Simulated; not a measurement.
# Boron trichloride (BCl₃): single points with varied inputs

Aim: run boron trichloride (BCl₃) under a spread of inputs, and see what each costs and gives.

Program: an electronic-structure code, Gaussian basis. Level of theory: the settings change from run to run. These are calculated values, not measurements.

## Step 1: The molecule

The geometry comes from an earlier relaxation with PBE0-D4 in a triple-zeta def2 set; it is a stationary point.

SMILES `ClB(Cl)Cl`, 4 atoms, charge 0, spin multiplicity 1.

Atoms are counted from 1 here; the program's logs count them from 0.

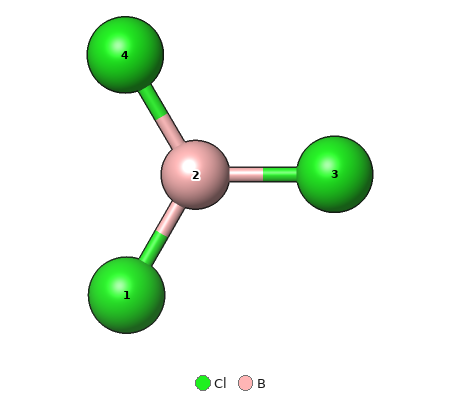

The geometry (chlorine green, boron pink); atoms are numbered from 1 in the order of the file.

## Step 2: B97M-V/def2-SVP

Options: unrestricted orbitals, the search for lower states set to full.

File in.yaml:

```yaml
crystal:
  periodic: [false, false, false]
  atoms:
    - {symbol: Cl, position_ang: [-0.243962, 0.501441, 1.633334]}
    - {symbol: B, position_ang: [0.014070, -0.014994, -0.005090]}
    - {symbol: Cl, position_ang: [0.956455, -1.437920, -0.329226]}
    - {symbol: Cl, position_ang: [-0.671065, 0.891174, -1.319316]}
basis:
  gaussian: {orbitals: def2-SVP}
magnetization: {spin_polarized: true, initial_magnetization: 0}
hamiltonian: {xc: {name: B97M-V}}
scf: {lower_state_search: full}
output: {forces: true}
```

Run with:

```console
$ dft run in.yaml --threads 4 --pin off --events-out ev --progress --plain --max-ram 10444MiB
```

The program printed, cut to the lines that bear on the results:

```text
Functional definition: B97M-V
  name "B97M-V"
  cite "Mardirossian & Head-Gordon, J. Chem. Phys. 142, 074111 (2015) doi:10.1063/1.4907719"
  cite "Becke, J. Chem. Phys. 107, 8554 (1997) doi:10.1063/1.475007"
  cite "Vydrov & Van Voorhis, J. Chem. Phys. 133, 244103 (2010) doi:10.1063/1.3521275"
  # Of w^i u^j: cxij and so on, Table III.
[...]
  gx(w, u) = cx00 + cx01*u + cx02*u^2 + (cx10 + cx11*u)*w
  gss(w, u) = css00 + css02*u^2 + css10*w + (css32*w^3 + css42*w^4)*u^2
  gos(w, u) = cos00 + cos01*u + cos03*u^3 + cos10*w + cos32*w^3*u^2
[...]
      + integral(e_c_pw_mod_opposite_spin*gos(b97_w_opposite, b97_u_opposite)) + vv10(b, c)
739 factors; their error is unknown
[...]
mean field -38226.10660143 eV, -1404.7835070169 hartree, gradient 1.1e-5 eV, S^2 0.000000; 0 other end points of the search recorded, 0 dependent functions left out
[...]
reference -38226.10663230 eV, -1404.7835081513 hartree; 28, 28 occupied and 40, 40 virtual orbitals, 739 factors
Total energy: -38226.10663230 eV, -1404.7835081513 hartree
Atom 0 at    -0.243962     0.501441     1.633334 Å, force    -0.019648     0.041038     0.130469 eV/Å
Atom 1 at     0.014070    -0.014994    -0.005090 Å, force    -0.001502    -0.001390     0.000034 eV/Å
Atom 2 at     0.956455    -1.437920    -0.329226 Å, force     0.074849    -0.111756    -0.025578 eV/Å
Atom 3 at    -0.671065     0.891174    -1.319316 Å, force    -0.053698     0.072109    -0.104925 eV/Å
Dipole moment:     0.000072     0.000044    -0.000005 e Å
```

It took 3.6 s on 4 threads of Arm Neoverse V1, shared host; peak memory 0.32 GiB.

Largest force 0.138 eV/Å, dipole 0.00 D, ⟨S²⟩ 0.000.

## Step 3: r2SCAN/def2-TZVPP

This run has multiplicity 3, D3(BJ) dispersion.

Changes to in.yaml since step 2:

```diff
@@ -8,6 +8,4 @@
 basis:
-  gaussian: {orbitals: def2-SVP}
-magnetization: {spin_polarized: true, initial_magnetization: 0}
-hamiltonian: {xc: {name: B97M-V}}
-scf: {lower_state_search: full}
-output: {forces: true}
+  gaussian: {orbitals: def2-TZVPP}
+magnetization: {spin_polarized: true, initial_magnetization: 2}
+hamiltonian: {xc: {name: r2SCAN}, dispersion: d3bj}
```

Same command.

The program printed, cut to the lines that bear on the results:

```text
Warning: the engine holds no damping parameters fitted to this dispersion correction and functional, so the run takes those fitted to r2scan beside the three-body term, which d3bj leaves out (hamiltonian.dispersion, under Limitations)
Functional definition: r2SCAN
  name "r2SCAN"
  cite "Furness, Kaplan, Ning, Perdew & Sun, J. Phys. Chem. Lett. 11, 8208 (2020) doi:10.1021/acs.jpclett.0c02405"
  cite "Furness, Kaplan, Ning, Perdew & Sun, J. Phys. Chem. Lett. 11, 9248 (2020) doi:10.1021/acs.jpclett.0c03077"
  parent r2scan
[...]
1051 factors; their error is unknown
[...]
mean field -38240.87282406 eV, -1405.3261556896 hartree, gradient 1.6e-5 eV, S^2 2.009999; 8 other end points of the search recorded, 0 dependent functions left out
reference -38240.87283545 eV, -1405.3261561080 hartree; 29, 27 occupied and 128, 130 virtual orbitals, 1051 factors
Total energy: -38240.90476260 eV, -1405.3273294092 hartree
```

Run time: 31 s. Hardware: 4 threads of Arm Neoverse V1, shared host; peak memory 0.45 GiB.

⟨S²⟩ 2.010.

## Step 4: BLYP/pcseg-2

Options: D3(BJ) with three-body dispersion.

Changes to in.yaml since step 3:

```diff
@@ -8,4 +8,4 @@
 basis:
-  gaussian: {orbitals: def2-TZVPP}
-magnetization: {spin_polarized: true, initial_magnetization: 2}
-hamiltonian: {xc: {name: r2SCAN}, dispersion: d3bj}
+  gaussian: {orbitals: pcseg-2}
+hamiltonian: {xc: {name: BLYP}, dispersion: d3bjatm}
+output: {forces: true}
```

The command is unchanged.

The program printed, cut to the lines that bear on the results:

```text
Functional definition: BLYP
  name "BLYP"
  cite "Becke, Phys. Rev. A 38, 3098 (1988) doi:10.1103/PhysRevA.38.3098"
  cite "Lee, Yang & Parr, Phys. Rev. B 37, 785 (1988) doi:10.1103/PhysRevB.37.785"
[...]
988 factors; their error is unknown
[...]
mean field -38249.27983503 eV, -1405.6351076443 hartree, gradient 6.5e-5 eV, S^2 0.000000; 0 other end points of the search recorded, 0 dependent functions left out
[...]
reference -38249.28013786 eV, -1405.6351187730 hartree; 28, 28 occupied and 104, 104 virtual orbitals, 988 factors
Total energy: -38249.57038725 eV, -1405.6457852413 hartree
Atom 0 at    -0.243962     0.501441     1.633334 Å, force    -0.084205     0.170290     0.540983 eV/Å
Atom 1 at     0.014070    -0.014994    -0.005090 Å, force    -0.001387    -0.001178     0.000045 eV/Å
Atom 2 at     0.956455    -1.437920    -0.329226 Å, force     0.310868    -0.468129    -0.106757 eV/Å
Atom 3 at    -0.671065     0.891174    -1.319316 Å, force    -0.225276     0.299018    -0.434271 eV/Å
Dipole moment:     0.000044     0.000032    -0.000002 e Å
```

It took 1.1 s on 4 threads of Arm Neoverse V1, shared host; peak memory 0.32 GiB.

Largest force 0.573 eV/Å, dipole 0.00 D.

## Step 5: rPW86-PBE/ANO-RCC-VTZP

Options: atoms shaken by 0.15 Å.

File in.yaml:

```yaml
crystal:
  periodic: [false, false, false]
  atoms:
    - {symbol: Cl, position_ang: [-0.279889, 0.575524, 1.649502]}
    - {symbol: B, position_ang: [0.347656, 0.156210, 0.032882]}
    - {symbol: Cl, position_ang: [0.948492, -1.265522, -0.049910]}
    - {symbol: Cl, position_ang: [-0.340078, 0.585005, -1.561411]}
basis:
  gaussian: {orbitals: ANO-RCC-VTZP}
hamiltonian: {xc: {name: rPW86-PBE}}
```

Launched as before.

The program printed:

```text
Functional definition: rPW86-PBE
  name "rPW86-PBE"
  cite "Murray, Lee & Langreth, J. Chem. Theory Comput. 5, 2754 (2009) doi:10.1021/ct900365q"
  cite "Perdew, Burke & Ernzerhof, Phys. Rev. Lett. 77, 3865 (1996) doi:10.1103/PhysRevLett.77.3865"
  parent pbe
  exchange = rpw86_x
  correlation = pbe_c
1251 factors; their error is unknown
mean field evaluation 1: about -38396.2451 eV, gradient 2.5e1 eV
mean field evaluation 2: about -38393.9010 eV, gradient 3.8e1 eV
mean field evaluation 4: about -38397.7924 eV, gradient 1.2e0 eV
mean field evaluation 8: about -38397.7961 eV, gradient 3.9e-2 eV
mean field -38397.77924843 eV, -1411.0923604302 hartree, gradient 8.9e-5 eV, S^2 0.000000; 0 other end points of the search recorded, 0 dependent functions left out
reference -38397.77936837 eV, -1411.0923648378 hartree; 28, 28 occupied and 104, 104 virtual orbitals, 1251 factors
Total energy: -38397.77936837 eV, -1411.0923648378 hartree
Relativity: scalar
```

Wall time 3.2 s (4 threads of Arm Neoverse V1, shared host); peak memory 0.32 GiB.

## Step 6: RPBE/def2-mTZVPP

Set apart from the defaults: atoms shaken by 0.08 Å, a point charge of 1.00 e beside it, D3(BJ) with three-body dispersion, the search for lower states set to off.

File in.yaml:

```yaml
crystal:
  periodic: [false, false, false]
  atoms:
    - {symbol: Cl, position_ang: [-0.203804, 0.505212, 1.729722]}
    - {symbol: B, position_ang: [0.097125, -0.007174, 0.057204]}
    - {symbol: Cl, position_ang: [1.020759, -1.488278, -0.280992]}
    - {symbol: Cl, position_ang: [-0.841917, 0.895540, -1.339998]}
basis:
  gaussian: {orbitals: def2-mTZVPP, point_charges: [{charge: 1.00, position_ang: [4.091, 0.432, -0.039]}]}
hamiltonian: {xc: {name: RPBE}, dispersion: d3bjatm}
scf: {lower_state_search: off}
```

The command is unchanged.

The program printed, cut to the lines that bear on the results:

```text
Functional definition: RPBE
  name "RPBE"
  cite "Hammer, Hansen & Nørskov, Phys. Rev. B 59, 7413 (1999) doi:10.1103/PhysRevB.59.7413"
  cite "Perdew, Burke & Ernzerhof, Phys. Rev. Lett. 77, 3865 (1996) doi:10.1103/PhysRevLett.77.3865"
[...]
960 factors; their error is unknown
[...]
mean field -38244.71631295 eV, -1405.4674013012 hartree, gradient 5.6e-6 eV, S^2 0.000000; 0 other end points of the search recorded, 0 dependent functions left out
reference -38244.71634721 eV, -1405.4674025602 hartree; 28, 28 occupied and 72, 72 virtual orbitals, 960 factors
Total energy: -38245.44189133 eV, -1405.4940658149 hartree
Checks for a lower state left out: stability, starts, cluster_reference, orbital_swaps, neighbouring_geometries, increment
```

Wall time 0.4 s (4 threads of Arm Neoverse V1, shared host); peak memory 0.32 GiB.

## Step 7: r2SCAN/cc-pVTZ

Set apart from the defaults: D3(BJ) with three-body dispersion, high accuracy.

File in.yaml:

```yaml
crystal:
  periodic: [false, false, false]
  atoms:
    - {symbol: Cl, position_ang: [-0.243962, 0.501441, 1.633334]}
    - {symbol: B, position_ang: [0.014070, -0.014994, -0.005090]}
    - {symbol: Cl, position_ang: [0.956455, -1.437920, -0.329226]}
    - {symbol: Cl, position_ang: [-0.671065, 0.891174, -1.319316]}
basis:
  gaussian: {orbitals: cc-pVTZ}
hamiltonian: {xc: {name: r2SCAN}, dispersion: d3bjatm}
accuracy: high
```

Same command.

The program printed:

```text
Functional definition: r2SCAN
  name "r2SCAN"
  cite "Furness, Kaplan, Ning, Perdew & Sun, J. Phys. Chem. Lett. 11, 8208 (2020) doi:10.1021/acs.jpclett.0c02405"
  cite "Furness, Kaplan, Ning, Perdew & Sun, J. Phys. Chem. Lett. 11, 9248 (2020) doi:10.1021/acs.jpclett.0c03077"
  parent r2scan
  parameter k0 = 0.174
  parameter k1 = 0.065
  parameter a1 = 4.9479
  exchange = r2scan_x(k0 = k0, k1 = k1, a1 = a1)
  correlation = r2scan_c
2078 factors; integrals over basis functions are off by at most 3.4e-9 eV
mean field evaluation 1: about -38245.7423 eV, gradient 1.8e1 eV
mean field evaluation 2: about -38244.8752 eV, gradient 2.5e1 eV
mean field evaluation 4: about -38246.5705 eV, gradient 4.0e-1 eV
mean field evaluation 8: about -38246.5620 eV, gradient 1.5e-2 eV
mean field evaluation 16: about -38246.5620 eV, gradient 3.1e-6 eV
mean field -38246.56202512 eV, -1405.5352299725 hartree, gradient 3.9e-8 eV, S^2 0.000000; 0 other end points of the search recorded, 0 dependent functions left out
reference -38246.56202567 eV, -1405.5352299926 hartree; 28, 28 occupied and 104, 104 virtual orbitals, 2078 factors
Total energy: -38246.59394769 eV, -1405.5364031052 hartree
```

It took 6.5 s on 4 threads of Arm Neoverse V1, shared host; peak memory 0.4 GiB.

## Step 8: CAM-B3LYP/def2-TZVPD

Options: D3(BJ) with three-body dispersion.

Changes to in.yaml since step 7:

```diff
@@ -8,4 +8,3 @@
 basis:
-  gaussian: {orbitals: cc-pVTZ}
-hamiltonian: {xc: {name: r2SCAN}, dispersion: d3bjatm}
-accuracy: high
+  gaussian: {orbitals: def2-TZVPD}
+hamiltonian: {xc: {name: CAM-B3LYP}, dispersion: d3bjatm}
```

The command is unchanged.

The program printed, cut to the lines that bear on the results:

```text
Functional definition: CAM-B3LYP
  name "CAM-B3LYP"
  cite "Yanai, Tew & Handy, Chem. Phys. Lett. 393, 51 (2004) doi:10.1016/j.cplett.2004.06.011"
  cite "Iikura, Tsuneda, Yanai & Hirao, J. Chem. Phys. 115, 3540 (2001) doi:10.1063/1.1383587"
  cite "Becke, Phys. Rev. A 38, 3098 (1988) doi:10.1103/PhysRevA.38.3098"
  cite "Lee, Yang & Parr, Phys. Rev. B 37, 785 (1988) doi:10.1103/PhysRevB.37.785"
  cite "Vosko, Wilk & Nusair, Can. J. Phys. 58, 1200 (1980) doi:10.1139/p80-159"
[...]
  # Exact exchange under (alpha + beta erf(omega r))/r, Becke's under what is left of 1/r.
[...]
1053 factors; their error is unknown
267 factors; integrals over basis functions are off by at most 1.4e-4 eV
[...]
mean field -38249.59132095 eV, -1405.6465545406 hartree, gradient 6.1e-5 eV, S^2 0.000000; 0 other end points of the search recorded, 0 dependent functions left out
reference -38249.59145744 eV, -1405.6465595566 hartree; 28, 28 occupied and 147, 147 virtual orbitals, 1053 factors
Total energy: -38249.70321782 eV, -1405.6506666749 hartree
```

Wall time 2.5 s (4 threads of Arm Neoverse V1, shared host); peak memory 0.47 GiB.

## Step 9: wB97X-V/aug-cc-pVDZ

Options: charge +1, multiplicity 2, coordinates scaled by 1.12.

File in.yaml:

```yaml
crystal:
  periodic: [false, false, false]
  atoms:
    - {symbol: Cl, position_ang: [-0.273237, 0.561614, 1.829334]}
    - {symbol: B, position_ang: [0.015759, -0.016793, -0.005701]}
    - {symbol: Cl, position_ang: [1.071230, -1.610471, -0.368733]}
    - {symbol: Cl, position_ang: [-0.751593, 0.998115, -1.477634]}
basis:
  gaussian: {orbitals: aug-cc-pVDZ}
total_charge: 1
magnetization: {spin_polarized: true, initial_magnetization: 1}
hamiltonian: {xc: {name: wB97X-V}}
output: {forces: true}
```

Same command.

The program printed, cut to the lines that bear on the results:

```text
Functional definition: wB97X-V
  name "wB97X-V"
  cite "Mardirossian & Head-Gordon, Phys. Chem. Chem. Phys. 16, 9904 (2014) doi:10.1039/C3CP54374A"
  cite "Becke, J. Chem. Phys. 107, 8554 (1997) doi:10.1063/1.475007"
  cite "Vydrov & Van Voorhis, J. Chem. Phys. 133, 244103 (2010) doi:10.1063/1.3521275"
[...]
      + integral(e_c_pw_opposite_spin*poly(b97_u_opposite, cos0, cos1)) + vv10(b, c)
1028 factors; integrals over basis functions are off by at most 5.7e-4 eV
327 factors; integrals over basis functions are off by at most 2.4e-5 eV
[...]
mean field -38229.10061909 eV, -1404.8935351366 hartree, gradient 3.1e-6 eV, S^2 0.758111; 6 other end points of the search recorded, 0 dependent functions left out
[...]
reference -38229.10061597 eV, -1404.8935350219 hartree; 28, 27 occupied and 76, 77 virtual orbitals, 1028 factors
Total energy: -38229.10061597 eV, -1404.8935350219 hartree
Atom 0 at    -0.273237     0.561614     1.829334 Å, force     0.600801    -1.201991    -3.815526 eV/Å
Atom 1 at     0.015759    -0.016793    -0.005701 Å, force    -0.000742    -0.003948    -0.000038 eV/Å
Atom 2 at     1.071230    -1.610471    -0.368733 Å, force    -2.195434     3.315456     0.755108 eV/Å
Atom 3 at    -0.751593     0.998115    -1.477634 Å, force     1.595375    -2.109517     3.060456 eV/Å
Dipole moment:    -0.000272     0.000617     0.000058 e Å
```

Run time: 15 s. Hardware: 4 threads of Arm Neoverse V1, shared host; peak memory 0.46 GiB.

Largest force 4.048 eV/Å, ⟨S²⟩ 0.758.

## Step 10: BHLYP/ANO-RCC-VTZP

This run has unrestricted orbitals, a grid of angular degree 47, high accuracy.

File in.yaml:

```yaml
crystal:
  periodic: [false, false, false]
  atoms:
    - {symbol: Cl, position_ang: [-0.243962, 0.501441, 1.633334]}
    - {symbol: B, position_ang: [0.014070, -0.014994, -0.005090]}
    - {symbol: Cl, position_ang: [0.956455, -1.437920, -0.329226]}
    - {symbol: Cl, position_ang: [-0.671065, 0.891174, -1.319316]}
basis:
  gaussian: {orbitals: ANO-RCC-VTZP, final_grid: {core_spheres: 20, valence_spheres: 16, degree: 47}}
magnetization: {spin_polarized: true, initial_magnetization: 0}
hamiltonian: {xc: {name: BHLYP}}
accuracy: high
output: {forces: true}
```

The command is unchanged.

The program printed, cut to the lines that bear on the results:

```text
Functional definition: BHLYP
  name "BHLYP"
  cite "Becke, J. Chem. Phys. 98, 1372 (1993) doi:10.1063/1.464304"
  cite "Becke, Phys. Rev. A 38, 3098 (1988) doi:10.1103/PhysRevA.38.3098"
  cite "Lee, Yang & Parr, Phys. Rev. B 37, 785 (1988) doi:10.1103/PhysRevB.37.785"
[...]
2301 factors; integrals over basis functions are off by at most 3.6e-9 eV
[...]
mean field -38365.29284380 eV, -1409.8985070803 hartree, gradient 7.5e-8 eV, S^2 0.000000; 0 other end points of the search recorded, 0 dependent functions left out
[...]
reference -38365.29286752 eV, -1409.8985079519 hartree; 28, 28 occupied and 104, 104 virtual orbitals, 2301 factors
Total energy: -38365.29286752 eV, -1409.8985079519 hartree
Relativity: scalar
Atom 0 at    -0.243962     0.501441     1.633334 Å, force     0.002413    -0.002997    -0.009004 eV/Å
Atom 1 at     0.014070    -0.014994    -0.005090 Å, force    -0.001686    -0.001453     0.000052 eV/Å
Atom 2 at     0.956455    -1.437920    -0.329226 Å, force    -0.005442     0.009547     0.002047 eV/Å
Atom 3 at    -0.671065     0.891174    -1.319316 Å, force     0.004715    -0.005097     0.006905 eV/Å
Dipole moment:     0.000061     0.000042    -0.000003 e Å
```

Wall time 62 s (4 threads of Arm Neoverse V1, shared host); peak memory 0.8 GiB.

Largest force 0.011 eV/Å, dipole 0.00 D, ⟨S²⟩ 0.000.

## Step 11: The runs in one table

| level | charge | multiplicity | geometry | functions | energy (eV) | time |
| --- | --- | --- | --- | --- | --- | --- |
| B97M-V/def2-SVP | 0 | 1 | relaxed | 68 | -38226.107 | 3.6 s |
| r2SCAN/def2-TZVPP | 0 | 3 | relaxed | 157 | -38240.905 | 31 s |
| BLYP/pcseg-2 | 0 | 1 | relaxed | 132 | -38249.570 | 1.1 s |
| rPW86-PBE/ANO-RCC-VTZP | 0 | 1 | shaken | 132 | -38397.779 | 3.2 s |
| RPBE/def2-mTZVPP | 0 | 1 | shaken, point charge | 100 | -38245.442 | 0.4 s |
| r2SCAN/cc-pVTZ | 0 | 1 | relaxed | 132 | -38246.594 | 6.5 s |
| CAM-B3LYP/def2-TZVPD | 0 | 1 | relaxed | 175 | -38249.703 | 2.5 s |
| wB97X-V/aug-cc-pVDZ | 1 | 2 | scaled | 104 | -38229.101 | 15 s |
| BHLYP/ANO-RCC-VTZP | 0 | 1 | relaxed | 132 | -38365.293 | 62 s |

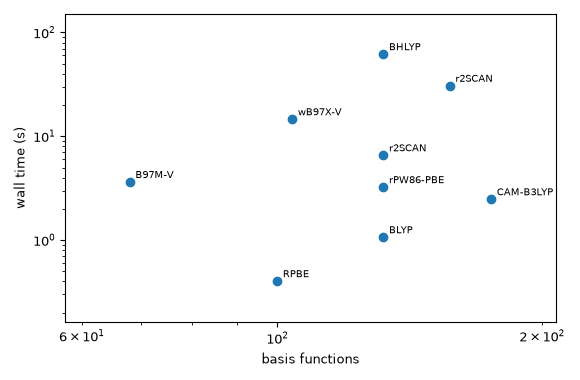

Wall time against the number of basis functions (shared host).

## Step 12: Outcome

| quantity | value |
| --- | --- |
| runs | 9 |
| quickest | RPBE/def2-mTZVPP, 0.4 s |
| slowest | BHLYP/ANO-RCC-VTZP, 62 s |
| spread of total energies, same state and geometry | 139.2 eV |
| dipole, same state and geometry | 0.00 to 0.00 D |

**Reading.** Run time spans a factor of 154, from RPBE/def2-mTZVPP to BHLYP/ANO-RCC-VTZP. The jobs differ in tasks and options as well as level. The totals spread over 139 eV; they can't be compared across methods or bases. Some of these runs are scalar-relativistic and others not, which shifts the totals of all-electron atoms past neon by eV; core potentials, where a basis has them, take the core out of the total altogether. At the PBE0-D4/def2-TZVP geometry and in the same state, runs without warnings or point charges leave forces up to 0.57 eV/Å (BLYP/pcseg-2).
